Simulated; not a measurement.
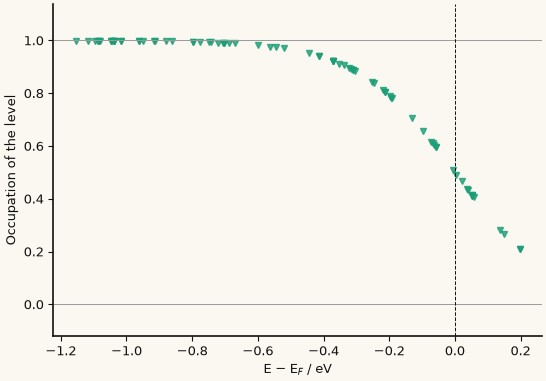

Occupations of the one-electron levels of the k mesh against their energy, from a run on Ag2Cl3, space group R-3c (No. 167), 10 atoms in the cell, with the program.

### Name the smearing function and its width.

Fermi-Dirac smearing with a width of 0.15 eV. The occupations stay between 0 and 1 and have long exponential tails; the slope at the Fermi level is 1/(4 × width).

Timing: the run behind this (10 atoms in its input) needed 73 s of wall time on one thread of Arm Neoverse V2. The host was shared, and the program was a development build.
